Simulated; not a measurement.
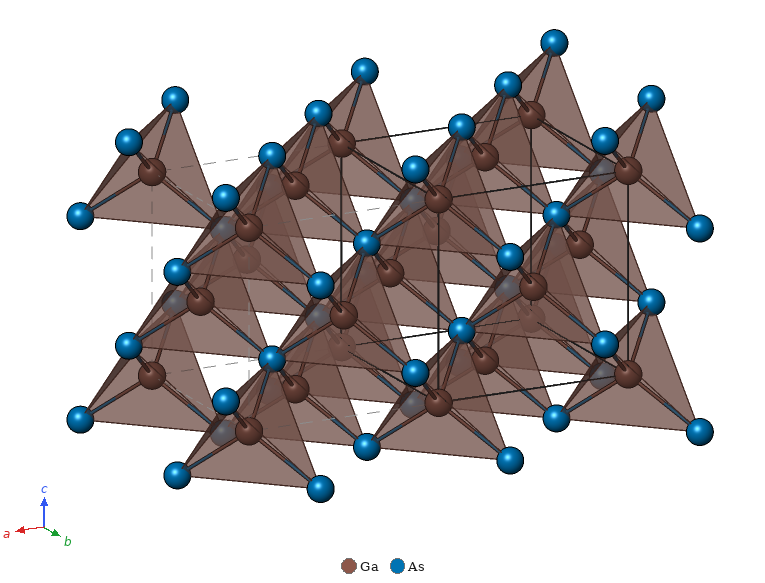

Polyhedral drawing of the structure, looking from a general direction. 2×1×1 cells are drawn; the solid outline is the conventional unit cell. Some neighbours outside the box are added. Cell: a = 5.212 Å, b = 5.212 Å, c = 5.212 Å, α = 90.00°, β = 90.00°, γ = 90.00°.

Give a description of the structure.

This is GaAs. The atoms follow space group F-43m (No. 216); the Bravais lattice is face-centred cubic. Its structure type: zinc blende (sphalerite type). Cell content 4 Ga, 4 As; Z = 4. The polyhedra are GaAs4 tetrahedra; they share corners. Around each Ga lie four As in a tetrahedral arrangement at about 2.3 Å. Each As atom has four Ga in a tetrahedral arrangement at about 2.3 Å around it. The bonds build a three-dimensional framework.

Its origin is a structure as deposited in the Crystallography Open Database. It was relaxed with DFT PBEsol, scalar-relativistic, plane waves, PAW under a constraint or pressure on the cell, so some stress remains.

At this level of theory the cell isn't at rest (compressed, at 30 GPa), so its distances can differ from those at equilibrium, the more so the softer the solid.

Cost: the PBEsol cell relaxation behind this (2 atoms in its input) took 46 s (wall time) on one thread of Arm Neoverse V1, with a peak memory of 0.37 GiB. The command was `dft run input.yaml --threads 1 --pin off --max-ram 3072MiB --backend cpu --events-out ev --progress --plain --runs-dir out`. The host was shared, and the program was a development build.
